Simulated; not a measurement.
# CH₃Cl₂InS: one molecule under many settings

How do the results and run time of CH₃Cl₂InS respond when the settings are drawn wide?

Program: an electronic-structure code, Gaussian basis. Level of theory: the settings change from run to run. These are calculated values, not measurements.

### Step 1. The geometry

The structure was relaxed beforehand with PBE0-D4 in a triple-zeta def2 set. In takes a core potential in def2 sets; no spin-orbit term is included.

SMILES `C[S][In]([Cl])[Cl]`, 8 atoms, charge 0, spin multiplicity 1.

Atoms are counted from 1 here; the program's logs count them from 0.

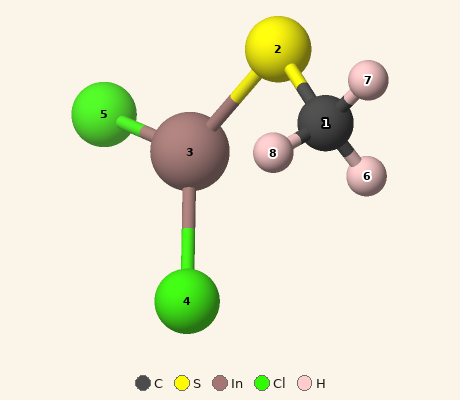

The geometry (carbon dark grey, sulfur yellow, indium brown, chlorine green, hydrogen pink); atoms are numbered from 1 in the order of the file.

### Step 2. PBE-QIDH/def2-TZVPD

This run has a grid of angular degree 11, the search for lower states set to light.

in.yaml reads:

```yaml
crystal:
  periodic: [false, false, false]
  atoms:
    - {symbol: C, position_ang: [-0.664364, -0.693927, 1.171633]}
    - {symbol: S, position_ang: [0.637874, 0.579796, 1.139339]}
    - {symbol: In, position_ang: [0.880493, 0.905871, -1.173674]}
    - {symbol: Cl, position_ang: [-0.440057, -0.331937, -2.622719]}
    - {symbol: Cl, position_ang: [2.357542, 2.387196, -2.140833]}
    - {symbol: H, position_ang: [-0.345335, -1.606271, 0.671822]}
    - {symbol: H, position_ang: [-0.836504, -0.908620, 2.226516]}
    - {symbol: H, position_ang: [-1.589660, -0.332108, 0.727916]}
basis:
  gaussian: {orbitals: def2-TZVPD, final_grid: {core_spheres: 5, valence_spheres: 4, degree: 11}}
hamiltonian: {xc: {name: PBE-QIDH}}
scf: {lower_state_search: light}
```

The run is started by

```console
$ dft run in.yaml --threads 4 --pin off --events-out ev --progress --plain --max-ram 10444MiB
```

What it wrote:

```text
Functional definition: PBE-QIDH
  name "PBE-QIDH"
  cite "Brémond, Sancho-García, Pérez-Jiménez & Adamo, J. Chem. Phys. 141, 031101 (2014) doi:10.1063/1.4890314"
  cite "Perdew, Burke & Ernzerhof, Phys. Rev. Lett. 77, 3865 (1996) doi:10.1103/PhysRevLett.77.3865"
  parameter a = 3^(-1/3)
  parameter c = 1/3
  exchange = (1 - a)*pbe_x + a*exact_x
  correlation = (1 - c)*pbe_c + c*(mp2_os + mp2_ss)
1785 factors; integrals over basis functions are off by at most 7.8e-4 eV
mean field evaluation 1: about -42107.4053 eV, gradient 3.1e1 eV
mean field evaluation 2: about -42107.4690 eV, gradient 3.1e1 eV
mean field evaluation 4: about -42109.8533 eV, gradient 2.6e0 eV
mean field evaluation 8: about -42109.8750 eV, gradient 1.8e-1 eV
mean field evaluation 16: about -42109.8751 eV, gradient 1.7e-4 eV
mean field -42109.87514751 eV, -1547.5093685725 hartree, gradient 3.4e-6 eV, S^2 0.000000; 0 other end points of the search recorded, 0 dependent functions left out
20 core orbitals not correlated: weight in the atoms' cores, before any rotation towards them, 1.000 or more for the frozen orbitals, at most 0.000 for the correlated occupied ones
reference -42109.87517108 eV, -1547.5093694386 hartree; 20, 20 occupied and 218, 218 virtual orbitals, 1785 factors
second order -30.40177391 eV of doubles, -0.00000000 eV of singles
Total energy: -42120.00909571 eV, -1547.8817842999 hartree
```

It took 6.5 s on 4 threads of Arm Neoverse V2, shared host; peak memory 0.86 GiB.

### Step 3. RPBE/STO-3G

Options: multiplicity 3, D4 dispersion.

in.yaml: that of step 2 with these lines changed.

```diff
@@ -12,4 +12,4 @@
 basis:
-  gaussian: {orbitals: def2-TZVPD, final_grid: {core_spheres: 5, valence_spheres: 4, degree: 11}}
-hamiltonian: {xc: {name: PBE-QIDH}}
-scf: {lower_state_search: light}
+  gaussian: {orbitals: STO-3G}
+magnetization: {spin_polarized: true, initial_magnetization: 2}
+hamiltonian: {xc: {name: RPBE}, dispersion: d4}
```

Launched as before.

What it wrote:

```text
Functional definition: RPBE
  name "RPBE"
  cite "Hammer, Hansen & Nørskov, Phys. Rev. B 59, 7413 (1999) doi:10.1103/PhysRevB.59.7413"
  cite "Perdew, Burke & Ernzerhof, Phys. Rev. Lett. 77, 3865 (1996) doi:10.1103/PhysRevLett.77.3865"
  parameter kappa = 0.804
  parameter beta = 0.06672455060314922
  exchange = rpbe_x(kappa = kappa, mu = beta*pi^2/3)
  correlation = pbe_c(beta = beta)
772 factors; integrals over basis functions are off by at most 2.6e-5 eV
mean field evaluation 1: about -191228.1938 eV, gradient 4.2e1 eV
mean field evaluation 2: about -191221.8039 eV, gradient 4.5e1 eV
mean field evaluation 4: about -191241.1007 eV, gradient 1.6e1 eV
mean field evaluation 8: about -191245.2505 eV, gradient 4.7e0 eV
mean field evaluation 16: about -191245.5762 eV, gradient 2.6e-1 eV
mean field evaluation 32: about -191242.0321 eV, gradient 1.2e1 eV
mean field evaluation 64: about -191244.8836 eV, gradient 4.8e0 eV
mean field evaluation 96: about -191245.3761 eV, gradient 6.1e-2 eV
mean field -191245.59965195 eV, -7028.1461562860 hartree, gradient 1.2e-5 eV, S^2 2.005031; 10 other end points of the search recorded, 0 dependent functions left out
reference -191245.59967701 eV, -7028.1461572069 hartree; 55, 53 occupied and 7, 9 virtual orbitals, 772 factors
Total energy: -191246.29884512 eV, -7028.1718511610 hartree
```

It took 7.5 s on 4 threads of Arm Neoverse V2, shared host.

⟨S²⟩ 2.005.

### Step 4. SPW92/def2-mTZVP

in.yaml: that of step 3 with these lines changed.

```diff
@@ -12,4 +12,4 @@
 basis:
-  gaussian: {orbitals: STO-3G}
-magnetization: {spin_polarized: true, initial_magnetization: 2}
-hamiltonian: {xc: {name: RPBE}, dispersion: d4}
+  gaussian: {orbitals: def2-mTZVP}
+hamiltonian: {xc: {name: SPW92}}
+output: {forces: true}
```

Same command.

What it wrote:

```text
Functional definition: SPW92
  name "SPW92"
  cite "Dirac, Proc. Camb. Phil. Soc. 26, 376 (1930) doi:10.1017/S0305004100016108"
  cite "Slater, Phys. Rev. 81, 385 (1951) doi:10.1103/PhysRev.81.385"
  cite "Perdew & Wang, Phys. Rev. B 45, 13244 (1992) doi:10.1103/PhysRevB.45.13244"
  exchange = slater_x
  correlation = pw_c
1364 factors; their error is unknown
mean field evaluation 1: about -41998.9573 eV, gradient 6.3e1 eV
mean field evaluation 2: about -41974.8674 eV, gradient 1.1e2 eV
mean field evaluation 4: about -42007.5802 eV, gradient 1.3e1 eV
mean field evaluation 8: about -42008.0891 eV, gradient 6.9e-2 eV
mean field evaluation 16: about -42008.0375 eV, gradient 2.0e-4 eV
mean field -42008.03754109 eV, -1543.7669055644 hartree, gradient 1.3e-5 eV, S^2 0.000000; 0 other end points of the search recorded, 0 dependent functions left out
the calculation of the forces begins
reference -42008.03759011 eV, -1543.7669073660 hartree; 40, 40 occupied and 90, 90 virtual orbitals, 1364 factors
Total energy: -42008.03759011 eV, -1543.7669073660 hartree
Atom 0 at    -0.664364    -0.693927     1.171633 Å, force     0.213350     0.213556    -0.105068 eV/Å
Atom 1 at     0.637874     0.579796     1.139339 Å, force     0.096723     0.093725     0.014503 eV/Å
Atom 2 at     0.880493     0.905871    -1.173674 Å, force     0.006193     0.002338     0.078710 eV/Å
Atom 3 at    -0.440057    -0.331937    -2.622719 Å, force    -0.048278    -0.046640    -0.012378 eV/Å
Atom 4 at     2.357542     2.387196    -2.140833 Å, force     0.034791     0.035183    -0.022556 eV/Å
Atom 5 at    -0.345335    -1.606271     0.671822 Å, force     0.053824    -0.287525    -0.133738 eV/Å
Atom 6 at    -0.836504    -0.908620     2.226516 Å, force    -0.064931    -0.076357     0.298052 eV/Å
Atom 7 at    -1.589660    -0.332108     0.727916 Å, force    -0.291672     0.065720    -0.117525 eV/Å
Dipole moment:    -0.268705    -0.280215     0.475567 e Å
```

It took 0.95 s on 4 threads of Arm Neoverse V2, shared host.

Largest force 0.322 eV/Å, dipole 2.95 D.

### Step 5. PBE0-DH/def2-mTZVPP

This run has atoms shaken by 0.15 Å.

in.yaml reads:

```yaml
crystal:
  periodic: [false, false, false]
  atoms:
    - {symbol: C, position_ang: [-0.924128, -0.830469, 0.994174]}
    - {symbol: S, position_ang: [0.703974, 0.730845, 1.327101]}
    - {symbol: In, position_ang: [1.058705, 1.184824, -1.302934]}
    - {symbol: Cl, position_ang: [-0.186095, -0.281904, -2.724068]}
    - {symbol: Cl, position_ang: [2.375266, 2.430610, -2.283533]}
    - {symbol: H, position_ang: [-0.294906, -1.502386, 0.735960]}
    - {symbol: H, position_ang: [-0.773404, -1.016265, 2.262070]}
    - {symbol: H, position_ang: [-1.753198, -0.372829, 0.573814]}
basis:
  gaussian: {orbitals: def2-mTZVPP}
hamiltonian: {xc: {name: PBE0-DH}}
output: {forces: true}
```

The command is unchanged.

What it wrote:

```text
Functional definition: PBE0-DH
  name "PBE0-DH"
  cite "Brémond & Adamo, J. Chem. Phys. 135, 024106 (2011) doi:10.1063/1.3604569"
  cite "Perdew, Burke & Ernzerhof, Phys. Rev. Lett. 77, 3865 (1996) doi:10.1103/PhysRevLett.77.3865"
  parameter a = 1/2
  parameter c = 1/8
  exchange = (1 - a)*pbe_x + a*exact_x
  correlation = (1 - c)*pbe_c + c*(mp2_os + mp2_ss)
1479 factors; integrals over basis functions are off by at most 9.3e-4 eV
mean field evaluation 1: about -42118.4690 eV, gradient 3.0e1 eV
mean field evaluation 2: about -42118.4683 eV, gradient 3.0e1 eV
mean field evaluation 4: about -42120.9241 eV, gradient 3.0e0 eV
mean field evaluation 8: about -42120.9514 eV, gradient 1.2e-1 eV
mean field evaluation 16: about -42120.9514 eV, gradient 4.5e-5 eV
mean field -42120.95142172 eV, -1547.9164141419 hartree, gradient 5.5e-6 eV, S^2 0.000000; 0 other end points of the search recorded, 0 dependent functions left out
20 core orbitals not correlated: weight in the atoms' cores, before any rotation towards them, 1.000 or more for the frozen orbitals, at most 0.000 for the correlated occupied ones
reference -42120.95144650 eV, -1547.9164150525 hartree; 20, 20 occupied and 111, 111 virtual orbitals, 1479 factors
second order -25.34398159 eV of doubles, -0.00000000 eV of singles
the calculation of the forces begins
Total energy: -42124.11944420 eV, -1548.0328368206 hartree
Atom 0 at    -0.924128    -0.830469     0.994174 Å, force     1.614157     5.071766     8.636620 eV/Å
Atom 1 at     0.703974     0.730845     1.327101 Å, force    -1.724819    -1.092782    -3.163258 eV/Å
Atom 2 at     1.058705     1.184824    -1.302934 Å, force    -4.499647    -4.705454     4.847498 eV/Å
Atom 3 at    -0.186095    -0.281904    -2.724068 Å, force     0.253361     0.406178     0.464411 eV/Å
Atom 4 at     2.375266     2.430610    -2.283533 Å, force     3.987156     3.869903    -2.895402 eV/Å
Atom 5 at    -0.294906    -1.502386     0.735960 Å, force     3.425795    -4.688488    -3.390133 eV/Å
Atom 6 at    -0.773404    -1.016265     2.262070 Å, force    -1.778030     0.775129    -3.775683 eV/Å
Atom 7 at    -1.753198    -0.372829     0.573814 Å, force    -1.277974     0.363748    -0.724054 eV/Å
Dipole moment:    -0.107144    -0.015279     0.196863 e Å
```

Run time: 8.5 s. Hardware: 4 threads of Arm Neoverse V2, shared host; peak memory 0.56 GiB.

Largest force 10.145 eV/Å, dipole 1.08 D.

### Step 6. CAM-B3LYP/x2c-TZVPPall

This run has unrestricted orbitals, D4 dispersion.

in.yaml reads:

```yaml
crystal:
  periodic: [false, false, false]
  atoms:
    - {symbol: C, position_ang: [-0.664364, -0.693927, 1.171633]}
    - {symbol: S, position_ang: [0.637874, 0.579796, 1.139339]}
    - {symbol: In, position_ang: [0.880493, 0.905871, -1.173674]}
    - {symbol: Cl, position_ang: [-0.440057, -0.331937, -2.622719]}
    - {symbol: Cl, position_ang: [2.357542, 2.387196, -2.140833]}
    - {symbol: H, position_ang: [-0.345335, -1.606271, 0.671822]}
    - {symbol: H, position_ang: [-0.836504, -0.908620, 2.226516]}
    - {symbol: H, position_ang: [-1.589660, -0.332108, 0.727916]}
basis:
  gaussian: {orbitals: x2c-TZVPPall}
magnetization: {spin_polarized: true, initial_magnetization: 0}
hamiltonian: {xc: {name: CAM-B3LYP}, dispersion: d4}
```

The command is unchanged.

What it wrote:

```text
Functional definition: CAM-B3LYP
  name "CAM-B3LYP"
  cite "Yanai, Tew & Handy, Chem. Phys. Lett. 393, 51 (2004) doi:10.1016/j.cplett.2004.06.011"
  cite "Iikura, Tsuneda, Yanai & Hirao, J. Chem. Phys. 115, 3540 (2001) doi:10.1063/1.1383587"
  cite "Becke, Phys. Rev. A 38, 3098 (1988) doi:10.1103/PhysRevA.38.3098"
  cite "Lee, Yang & Parr, Phys. Rev. B 37, 785 (1988) doi:10.1103/PhysRevB.37.785"
  cite "Vosko, Wilk & Nusair, Can. J. Phys. 58, 1200 (1980) doi:10.1139/p80-159"
  parameter alpha = 0.19
  parameter beta = 0.46
  parameter omega = 0.33/bohr
  parameter ac = 0.81
  # Exact exchange under (alpha + beta erf(omega r))/r, Becke's under what is left of 1/r.
  exchange = (1 - alpha - beta)*b88_x + beta*b88_x_sr(omega) + alpha*exact_x + beta*exact_x_lr(omega)
  correlation = (1 - ac)*vwn5_c + ac*lyp_c
1910 factors; their error is unknown
328 factors; integrals over basis functions are off by at most 1.3e-5 eV
mean field evaluation 1: about -197115.9396 eV, gradient 2.9e1 eV
mean field evaluation 2: about -197115.8043 eV, gradient 3.1e1 eV
mean field evaluation 4: about -197119.8891 eV, gradient 7.9e-1 eV
mean field evaluation 8: about -197120.2351 eV, gradient 2.6e-1 eV
mean field evaluation 16: about -197120.2352 eV, gradient 5.5e-5 eV
mean field -197120.23521774 eV, -7244.0350313576 hartree, gradient 1.7e-5 eV, S^2 0.000000; 0 other end points of the search recorded, 0 dependent functions left out
reference -197120.23536159 eV, -7244.0350366442 hartree; 54, 54 occupied and 205, 205 virtual orbitals, 1910 factors
Total energy: -197120.46000826 eV, -7244.0432922570 hartree
Relativity: scalar
```

It took 14 s on 4 threads of Arm Neoverse V2, shared host; peak memory 1.8 GiB.

⟨S²⟩ 0.000.

[end of part 1 of 2]
